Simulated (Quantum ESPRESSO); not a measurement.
# AlN (F-43m): functionals and potentials for phonons, part 2 of 5

How much do the vibrations of AlN (F-43m) move from one level of theory to another?

Quantum ESPRESSO 7.5; DFT LDA, scalar-relativistic, plane waves, PseudoDojo norm-conserving pseudopotentials.

So far. Step 2 (A probe with smearing): A gap of 3.3 eV opens on this mesh, so the crystal is taken as an insulator; the start stands at -4.8 GPa. Step 4 (Self-consistent run for the response): The cell stands at 0.012 GPa, close enough for phonons.

## 5. Zone-centre response

At q = 0 one unit cell holds all displacements; symmetry groups them into irreducible representations that are solved one by one. The response to a field gives ε∞ and the Born charges, which polar modes need.

File ph.in:

```
phonons
&INPUTPH
  prefix = 'x'
  outdir = './tmp'
  fildyn = 'g.dyn'
  tr2_ph = 1.0d-18
  epsil  = .true.
/
0.000000000000 0.000000000000 0.000000000000
```

Launch:

```console
> OMP_NUM_THREADS=1 mpirun -n 4 ph.x -nk 4 -in ph.in > ph.out
```

Log:

```text
[banners, grids, parts of the stress and lines that vanish by symmetry left out]
[banner, memory and clock lines left out]
Program PHONON v.7.5

     ./tmp/x.save/

     IMPORTANT: XC functional enforced from input :
     Exchange-correlation= PW
                           (   1   4   0   0   0   0   0)
     Any further DFT definition will be discarded
     Please, verify this is what you really want

     G-vector sticks info

     Reading collected, re-writing distributed wavefunctions in ./tmp/

     Number and degeneracy of irreps per q-point
       N         xq(1)         xq(2)         xq(3)   N irreps
       1   0.000000000   0.000000000   0.000000000       2
        3   3

     Calculation of q =    0.0000000   0.0000000   0.0000000

     phonons

     bravais-lattice index     =            2
     lattice parameter (alat)  =       8.1882  a.u.
     unit-cell volume          =     137.2472 (a.u.)^3
     number of atoms/cell      =            2
     number of atomic types    =            2
     kinetic-energy cut-off    =      84.0000  Ry
     charge density cut-off    =     336.0000  Ry
     convergence threshold     =      1.0E-18
     beta                      =       0.7000
     number of iterations used =            4
     Exchange-correlation= PW
                           (   1   4   0   0   0   0   0)

     celldm(1)=    8.18819  celldm(2)=    0.00000  celldm(3)=    0.00000
     celldm(4)=    0.00000  celldm(5)=    0.00000  celldm(6)=    0.00000

     crystal axes: (cart. coord. in units of alat)
               a(1) = ( -0.5000  0.0000  0.5000 )
               a(2) = (  0.0000  0.5000  0.5000 )
               a(3) = ( -0.5000  0.5000  0.0000 )

     reciprocal axes: (cart. coord. in units 2 pi/alat)
               b(1) = ( -1.0000 -1.0000  1.0000 )
               b(2) = (  1.0000  1.0000  1.0000 )
               b(3) = ( -1.0000  1.0000 -1.0000 )

     Atoms inside the unit cell:

     Cartesian axes

     site n.  atom      mass           positions (alat units)
        1  Al     26.9815   tau(    1) = (    0.00000    0.00000    0.00000  )
        2  N      14.0070   tau(    2) = (   -0.75000    0.75000    0.75000  )

     Computing dynamical matrix for
                    q = (   0.0000000   0.0000000   0.0000000 )

     25 Sym.Ops. (with q -> -q+G )

     G cutoff =  570.6307  (  14211 G-vectors)     FFT grid: ( 36, 36, 36)
     number of k points=    29
                       cart. coord. in units 2pi/alat
        k(    1) = (   0.0000000   0.0000000   0.0000000), wk =   0.0039062
        k(    2) = (  -0.1250000   0.1250000  -0.1250000), wk =   0.0312500
        k(    3) = (  -0.2500000   0.2500000  -0.2500000), wk =   0.0312500
        [... further k-points left out ...]

     PseudoPot. # 1 for Al read from file:
     ./pseudo/Al.upf
     Pseudo is Norm-conserving + core correction, Zval =  3.0
     Using radial grid of 1854 points,  6 beta functions with:
                l(1) =   0
                l(2) =   0
                l(3) =   1
                l(4) =   1
                l(5) =   2
                l(6) =   2

     PseudoPot. # 2 for N  read from file:
     ./pseudo/N.upf
     Pseudo is Norm-conserving + core correction, Zval =  5.0
     Using radial grid of 1058 points,  4 beta functions with:
                l(1) =   0
                l(2) =   0
                l(3) =   1
                l(4) =   1

     Mode symmetry, T_d (-43m)  point group:

     Electric field:
     Dielectric constant
     Born effective charges as d Force / d E

     Atomic displacements:
     There are    2 irreducible representations

     Representation     1      3 modes -  To be done

     Representation     2      3 modes -  To be done

     Alpha used in Ewald sum =   2.8000

     Electric Fields Calculation

      iter #   1   av.it.:   6.7
      thresh= 1.000E-02 alpha_mix =  0.700 |ddv_scf|^2 =  2.534E-08

      iter #   2   av.it.:  11.9
      thresh= 1.592E-05 alpha_mix =  0.700 |ddv_scf|^2 =  2.125E-10

      iter #   3   av.it.:  12.4
      thresh= 1.458E-06 alpha_mix =  0.700 |ddv_scf|^2 =  1.589E-11

      iter #   4   av.it.:  12.3
      thresh= 3.987E-07 alpha_mix =  0.700 |ddv_scf|^2 =  1.491E-13

      iter #   5   av.it.:  11.4
      thresh= 3.861E-08 alpha_mix =  0.700 |ddv_scf|^2 =  2.552E-16

      iter #   6   av.it.:  12.2
      thresh= 1.598E-09 alpha_mix =  0.700 |ddv_scf|^2 =  1.873E-18

      iter #   7   av.it.:  12.4
      thresh= 1.369E-10 alpha_mix =  0.700 |ddv_scf|^2 =  2.012E-20

     End of electric fields calculation

          Dielectric constant in cartesian axis

          (       4.500014793       0.000000000       0.000000000 )
          (       0.000000000       4.500014793       0.000000000 )
          (       0.000000000       0.000000000       4.500014793 )

          Effective charges (d Force / dE) in cartesian axis without acoustic sum rule applied (asr)

           atom    1  Al    Mean Z*:        2.52838
      Ex  (        2.52838       -0.00000       -0.00000 )
      Ey  (       -0.00000        2.52838        0.00000 )
      Ez  (       -0.00000        0.00000        2.52838 )
           atom    2  N     Mean Z*:       -2.53146
      Ex  (       -2.53146       -0.00000        0.00000 )
      Ey  (       -0.00000       -2.53146       -0.00000 )
      Ez  (       -0.00000       -0.00000       -2.53146 )

          Effective charges Sum: Mean:       -0.00308
             -0.00308       -0.00000       -0.00000
             -0.00000       -0.00308       -0.00000
              0.00000       -0.00000       -0.00308

          Effective charges (d Force / dE) in cartesian axis with asr applied:
           atom    1  Al    Mean Z*:        2.52992
      E*x (        2.52992        0.00000       -0.00000 )
      E*y (        0.00000        2.52992        0.00000 )
      E*z (        0.00000        0.00000        2.52992 )
           atom    2  N     Mean Z*:       -2.52992
      E*x (       -2.52992       -0.00000        0.00000 )
      E*y (       -0.00000       -2.52992       -0.00000 )
      E*z (       -0.00000       -0.00000       -2.52992 )

     Representation #   1 modes #   1   2   3

     Self-consistent Calculation

      iter #   1   av.it.:   7.9
      thresh= 1.000E-02 alpha_mix =  0.700 |ddv_scf|^2 =  5.681E-07

      iter #   2   av.it.:  12.4
      thresh= 7.537E-05 alpha_mix =  0.700 |ddv_scf|^2 =  5.323E-09

      iter #   3   av.it.:  12.4
      thresh= 7.296E-06 alpha_mix =  0.700 |ddv_scf|^2 =  8.195E-11

      iter #   4   av.it.:  12.5
      thresh= 9.052E-07 alpha_mix =  0.700 |ddv_scf|^2 =  7.445E-13

      iter #   5   av.it.:  12.2
      thresh= 8.628E-08 alpha_mix =  0.700 |ddv_scf|^2 =  1.887E-15

      iter #   6   av.it.:  12.2
      thresh= 4.344E-09 alpha_mix =  0.700 |ddv_scf|^2 =  1.889E-17

      iter #   7   av.it.:  12.2
      thresh= 4.346E-10 alpha_mix =  0.700 |ddv_scf|^2 =  2.101E-19

     End of self-consistent calculation

     Convergence has been achieved

     Representation #   2 modes #   4   5   6

     Self-consistent Calculation

      iter #   1   av.it.:   5.8
      thresh= 1.000E-02 alpha_mix =  0.700 |ddv_scf|^2 =  3.421E-09

      iter #   2   av.it.:  12.6
      thresh= 5.849E-06 alpha_mix =  0.700 |ddv_scf|^2 =  2.192E-10

      iter #   3   av.it.:  12.2
      thresh= 1.481E-06 alpha_mix =  0.700 |ddv_scf|^2 =  3.758E-12

      iter #   4   av.it.:  12.4
      thresh= 1.939E-07 alpha_mix =  0.700 |ddv_scf|^2 =  3.212E-14

      iter #   5   av.it.:  12.8
      thresh= 1.792E-08 alpha_mix =  0.700 |ddv_scf|^2 =  1.602E-16

      iter #   6   av.it.:  12.8
      thresh= 1.266E-09 alpha_mix =  0.700 |ddv_scf|^2 =  6.221E-18

      iter #   7   av.it.:  12.6
      thresh= 2.494E-10 alpha_mix =  0.700 |ddv_scf|^2 =  1.825E-20

     End of self-consistent calculation

     Convergence has been achieved

     Number of q in the star =    1
     List of q in the star:
          1   0.000000000   0.000000000   0.000000000

          Dielectric constant in cartesian axis

          (       4.500014793       0.000000000       0.000000000 )
          (       0.000000000       4.500014793       0.000000000 )
          (       0.000000000       0.000000000       4.500014793 )

          Effective charges (d Force / dE) in cartesian axis without acoustic sum rule applied (asr)

           atom    1  Al    Mean Z*:        2.52838
      Ex  (        2.52838       -0.00000       -0.00000 )
      Ey  (       -0.00000        2.52838        0.00000 )
      Ez  (       -0.00000        0.00000        2.52838 )
           atom    2  N     Mean Z*:       -2.53146
      Ex  (       -2.53146       -0.00000        0.00000 )
      Ey  (       -0.00000       -2.53146       -0.00000 )
      Ez  (       -0.00000       -0.00000       -2.53146 )

          Effective charges Sum: Mean:       -0.00308
             -0.00308       -0.00000       -0.00000
             -0.00000       -0.00308       -0.00000
              0.00000       -0.00000       -0.00308

          Effective charges (d Force / dE) in cartesian axis with asr applied:
           atom    1  Al    Mean Z*:        2.52992
      E*x (        2.52992        0.00000       -0.00000 )
      E*y (        0.00000        2.52992        0.00000 )
      E*z (        0.00000        0.00000        2.52992 )
           atom    2  N     Mean Z*:       -2.52992
      E*x (       -2.52992       -0.00000        0.00000 )
      E*y (       -0.00000       -2.52992       -0.00000 )
      E*z (       -0.00000       -0.00000       -2.52992 )

     Diagonalizing the dynamical matrix

     q = (    0.000000000   0.000000000   0.000000000 )

 **************************************************************************
     freq (    1) =      -0.057336 [THz] =      -1.912513 [cm-1]
     freq (    2) =      -0.057336 [THz] =      -1.912513 [cm-1]
     freq (    3) =      -0.057336 [THz] =      -1.912513 [cm-1]
     freq (    4) =      20.070944 [THz] =     669.494624 [cm-1]
     freq (    5) =      20.070944 [THz] =     669.494624 [cm-1]
     freq (    6) =      20.070944 [THz] =     669.494624 [cm-1]
 **************************************************************************

     Mode symmetry, T_d (-43m)  point group:

     freq (   1-   3) =         -1.9  [cm-1]   --> T_2  G_15 P_4   I+R
     freq (   4-   6) =        669.5  [cm-1]   --> T_2  G_15 P_4   I+R
```

Elapsed: 29 s, on 4 MPI ranks of Arm Neoverse V1, shared host; 1.9 min of CPU time.

Numbers from this step:

- miss of the charge sum rule: 0.003080 e
- largest acoustic frequency at the zone centre before the sum rule: -1.91 cm⁻¹
- highest optical zone-centre mode (no LO-TO term): 669.5 cm⁻¹
- lowest optical zone-centre mode: 669.5 cm⁻¹
- mean high-frequency dielectric constant: 4.5
- largest Born charge in size (third of the trace): 2.531 e

Born charge (rows field, columns displacement), before the sum rule (e), principal values of the symmetric part by kind of site:

```csv
atom,atoms with these values,low,middle,high,mean
Al1,1,2.53,2.53,2.53,2.53
N2,1,-2.53,-2.53,-2.53,-2.53
```

In full for N2:

```
-2.53  0.00  0.00
 0.00 -2.53  0.00
 0.00  0.00 -2.53
```

High-frequency dielectric tensor:

```
4.50 0.00 0.00
0.00 4.50 0.00
0.00 0.00 4.50
```

The acoustic modes at Γ come out as far as 1.9 cm⁻¹ from zero, where they should vanish, a small numerical error; the Born charges miss their sum rule by 0.0031 e, which is good.

## 6. Modes with the sum rule

A rigid shift of the crystal must cost nothing, but grids and finite bases break this; the acoustic sum rule is imposed before the matrix is diagonalised again. With Born charges the intensities follow, and the static dielectric tensor.

File dynmat.in:

```
&INPUT
  fildyn = 'g.dyn'
  asr    = 'simple'
  fileig = 'dynmat.eig'
  lperm  = .true.
/
```

Launch:

```console
> dynmat.x -in dynmat.in > dynmat.out
```

Log:

```text
[banner, memory and clock lines left out]
Program DYNMAT v.7.5

     Reading Dynamical Matrix from file g.dyn
     ...Force constants read
     ...epsilon and Z* read
     A direction for q was not specified:TO-LO splitting will be absent

     Polarizability (A^3 units)
     multiply by 0.461537 for Clausius-Mossotti correction
         5.664569    0.000000    0.000000
         0.000000    5.664569    0.000000
         0.000000    0.000000    5.664569

     IR activities are in (D/A)^2/amu units

# mode   [cm-1]    [THz]      IR
    1     -0.00   -0.0000    0.0000
    2      0.00    0.0000    0.0000
    3      0.00    0.0000    0.0000
    4    669.50   20.0711   16.0152
    5    669.50   20.0711   16.0152
    6    669.50   20.0711   16.0152

Electronic dielectric permittivity tensor (relative, adimensional)
         4.500015    0.000000    0.000000
         0.000000    4.500015    0.000000
         0.000000    0.000000    4.500015

 ... with zone-center polar mode contributions
         8.246959    0.000000    0.000000
         0.000000    8.246959    0.000000
         0.000000    0.000000    8.246959
```

Elapsed: 0.46 s, on 1 thread.

Read from the output:

```
mean static dielectric constant : 8.247
```

Unit eigenvectors of the mass-weighted matrix after the sum rule; no LO-TO term. The modes at Γ (shares of kinetic energy by element, %):

```csv
mode,frequency (cm⁻¹),symmetry,Al %,N %
1,0.0,acoustic,66,34
2,0.0,acoustic,66,34
3,0.0,acoustic,66,34
4,669.5,T2,34,66
5,669.5,T2,34,66
6,669.5,T2,34,66
```

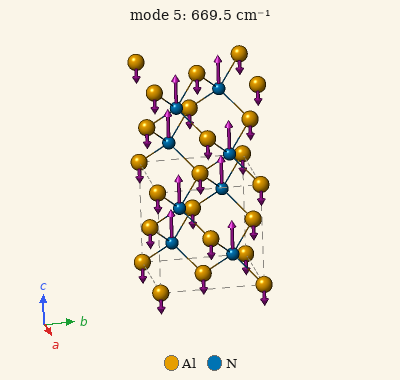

Displacement patterns of mode 5 at Γ; arrows are exaggerated. Bonds to atoms that aren't drawn are left out. 1×1×2 conventional cells are drawn. Some periodic images of atoms are drawn too.

Degenerate modes summed, no LO-TO term. Infrared lines, with heights relative to the strongest:

```csv
position (cm⁻¹),lines merged,label,"IR intensity, relative"
670,3,T2,100
```

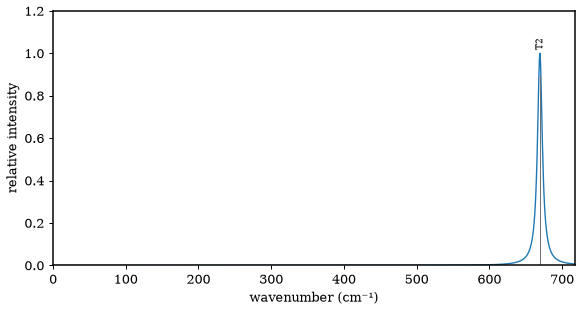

The infrared spectrum, broadened with Lorentzians of width 8 cm⁻¹; bars mark the lines.

Static dielectric tensor (ions relaxed, fixed cell):

```
8.25 0.00 0.00
0.00 8.25 0.00
0.00 0.00 8.25
```

The rule moves no optical mode by more than 0.1 cm⁻¹.

## 7. The LO-TO splitting (1 0 0)

A longitudinal polar mode sets up a macroscopic field that stiffens it; the term hangs on the direction from which q goes to zero.

File dynmat.in:

```
&INPUT
  fildyn = 'g.dyn'
  asr    = 'simple'
  fileig = 'dynmat.eig'
  q(1)   = 1.0
  q(2)   = 0.0
  q(3)   = 0.0
/
```

Launch:

```console
> dynmat.x -in dynmat.in > dynmat.out
```

Log:

```text
[banner, memory and clock lines left out]
Program DYNMAT v.7.5

     Reading Dynamical Matrix from file g.dyn
     ...Force constants read
     ...epsilon and Z* read

     Polarizability (A^3 units)
     multiply by 0.461537 for Clausius-Mossotti correction
         5.664569    0.000000    0.000000
         0.000000    5.664569    0.000000
         0.000000    0.000000    5.664569

     IR activities are in (D/A)^2/amu units

# mode   [cm-1]    [THz]      IR
    1     -0.00   -0.0000    0.0000
    2      0.00    0.0000    0.0000
    3      0.00    0.0000    0.0000
    4    669.50   20.0711   16.0152
    5    669.50   20.0711   16.0152
    6    906.34   27.1713   16.0152
```

Run time: 0.44 s. Hardware: 1 thread.

Read from the output:

```
highest mode moved by the LO-TO term : 906.3 cm⁻¹
```

Zone-centre frequencies as printed; negative means imaginary. Modes:

```csv
mode,frequency (cm⁻¹)
1,0
2,0
3,0
4,669.5
5,669.5
6,906.3
```

The field moves one mode, from 670 to 906 cm⁻¹; the others stay.

## 8. Relaxing the cell and atoms, PBE, PseudoDojo NC

Each level has its own equilibrium cell, and frequencies belong to that cell.

The potential files change with the level, under the same file names as before.

This step: DFT PBE, scalar-relativistic, plane waves, PseudoDojo norm-conserving pseudopotentials (Quantum ESPRESSO 7.5).

File relax.in:

```
&CONTROL
  calculation   = 'vc-relax'
  prefix        = 'x'
  outdir        = './tmp'
  pseudo_dir    = './pseudo'
  tprnfor       = .true.
  tstress       = .true.
  forc_conv_thr = 2.0d-05
  etot_conv_thr = 1.0d-07
  nstep         = 40
/
&SYSTEM
  ibrav       = 2
  celldm(1)   = 8.18818816
  nat         = 2
  ntyp        = 2
  ecutwfc     = 101
  occupations = 'fixed'
  nbnd        = 6
/
&ELECTRONS
  conv_thr         = 1.0d-11
  mixing_beta      = 0.7
  electron_maxstep = 100
/
&IONS
/
&CELL
  press_conv_thr = 0.2
/
ATOMIC_SPECIES
 Al     26.9815  Al.upf
 N      14.0070  N.upf
ATOMIC_POSITIONS crystal
 Al     0.000000000   0.000000000   0.000000000
 N      0.750000000   0.750000000   0.750000000
K_POINTS automatic
 8 8 8 0 0 0
```

Launch:

```console
> OMP_NUM_THREADS=1 mpirun -n 4 pw.x -nk 4 -in relax.in > relax.out
```

Log:

```text
[banners, grids, parts of the stress and lines that vanish by symmetry left out]
[banner, memory and clock lines left out]
Program PWSCF v.7.5

[...]
kinetic-energy cutoff     =     101.0000  Ry
     charge density cutoff     =     404.0000  Ry
     scf convergence threshold =      1.0E-11
[...]
energy convergence thresh.=      1.0E-07
     force convergence thresh. =      2.0E-05
     press convergence thresh. =      2.0E-01
     Exchange-correlation= PBE
                           (   1   4   3   4   0   0   0)
[...]
24 Sym. Ops. (no inversion) found
[...]
number of k points=    29
[...]
End of self-consistent calculation
[...]
highest occupied, lowest unoccupied level (ev):     7.2101   10.5469
!    total energy              =     -25.58365461 Ry
[...]
convergence has been achieved in  17 iterations
[...]
scf convergence threshold =      1.0E-13
[...]
press convergence thresh. =      2.0E-01
     Exchange-correlation= PBE
                           (   1   4   3   4   0   0   0)
[...]
24 Sym. Ops. (no inversion) found
[...]
number of k points=    29
[...]
c_bands:  1 eigenvalues not converged
     c_bands:  1 eigenvalues not converged
     c_bands:  1 eigenvalues not converged
[...]
End of self-consistent calculation
[...]
highest occupied, lowest unoccupied level (ev):     6.7288   10.0411
!    total energy              =     -25.58574524 Ry
[...]
convergence has been achieved in  18 iterations
[...]
atom    1 type  1   force =     0.00000000   -0.00000000    0.00000000
     atom    2 type  2   force =    -0.00000000    0.00000000   -0.00000000
     Total force =     0.000000     Total SCF correction =     0.000000
[...]
total   stress  (Ry/bohr**3)                   (kbar)     P=       -0.04
[...]
XML data file, charge density, pseudopotentials, collected wavefunctions
```

The job ended after 17 s (4 MPI ranks).

Step by step:

```csv
step,energy less that of the first step (eV),largest force (eV/Å),pressure (GPa),volume (Å³)
1,0.0000,0.0000,9.78,20.34
2,-0.0282,0.0000,-0.61,21.37
3,-0.0283,0.0000,-0.04,21.31
4,-0.0283,0.0000,0.00,21.30
5,-0.0284,0.0000,0.00,21.30
```

```csv
"conventional cell, symmetrised",before,after,change
a (Å),4.333,4.400,+1.6 %
b (Å),4.333,4.400,+1.6 %
c (Å),4.333,4.400,+1.6 %
volume (Å³/atom),10.17,10.65,+4.7 %
```

The relaxed structure:

```xyz
2
Lattice="-2.2002 0.0000 2.2002 0.0000 2.2002 2.2002 -2.2002 2.2002 0.0000" Properties=species:S:1:pos:R:3 pbc="T T T"
Al    0.0000    0.0000    0.0000
N    -3.3003    3.3003    3.3003
```

Read from the output:

```yaml
volume_per_atom: 10.65 Å³
pressure: -0.004 GPa
gap_on_the_k_mesh: 3.312 eV
```

The volume changes by +4.7 % from the cell with which this run began.

## 9. Ground state, PBE, PseudoDojo NC

File scf.in:

```
&CONTROL
  calculation = 'scf'
  prefix      = 'x'
  outdir      = './tmp'
  pseudo_dir  = './pseudo'
  tprnfor     = .true.
  tstress     = .true.
/
&SYSTEM
  ibrav       = 2
  celldm(1)   = 8.31550677
  nat         = 2
  ntyp        = 2
  ecutwfc     = 84.0
  occupations = 'fixed'
  nbnd        = 6
/
&ELECTRONS
  conv_thr         = 1.0d-12
  mixing_beta      = 0.7
  electron_maxstep = 100
/
ATOMIC_SPECIES
 Al     26.9815  Al.upf
 N      14.0070  N.upf
ATOMIC_POSITIONS crystal
 Al     0.000000000   0.000000000   0.000000000
 N      0.750000000   0.750000000   0.750000000
K_POINTS automatic
 8 8 8 0 0 0
```

Launch:

```console
> OMP_NUM_THREADS=1 mpirun -n 4 pw.x -nk 4 -in scf.in > scf.out
```

Log:

```text
[banners, grids, parts of the stress and lines that vanish by symmetry left out]
[banner, memory and clock lines left out]
Program PWSCF v.7.5

[...]
kinetic-energy cutoff     =      84.0000  Ry
     charge density cutoff     =     336.0000  Ry
     scf convergence threshold =      1.0E-12
[...]
Exchange-correlation= PBE
                           (   1   4   3   4   0   0   0)
[...]
24 Sym. Ops. (no inversion) found
[...]
number of k points=    29
[...]
End of self-consistent calculation
[...]
highest occupied, lowest unoccupied level (ev):     6.7289   10.0411
!    total energy              =     -25.58571749 Ry
[...]
convergence has been achieved in  17 iterations
[...]
atom    1 type  1   force =     0.00000000    0.00000000    0.00000000
     atom    2 type  2   force =    -0.00000000    0.00000000   -0.00000000
     Total force =     0.000000     Total SCF correction =     0.000000
[...]
total   stress  (Ry/bohr**3)                   (kbar)     P=        0.14
[...]
XML data file, charge density, pseudopotentials, collected wavefunctions
```

Elapsed: 4.1 s, on 4 MPI ranks; 16 s of CPU time.

This step gave:

```yaml
pressure: 0.01400 GPa
```

[end of part 2 of 5]

[Host names and launcher messages were left out of these logs when they were recorded.]

[Logs are printed without paths, hosts, clocks, repeated set-up lines and the standing remarks that a program may print on its own settings, such as how far it seeks lower states.]

[Hosts, paths, dates, database ids (printed as entryN), source tags and the programs' standing remarks are cut or masked in the printed files.]
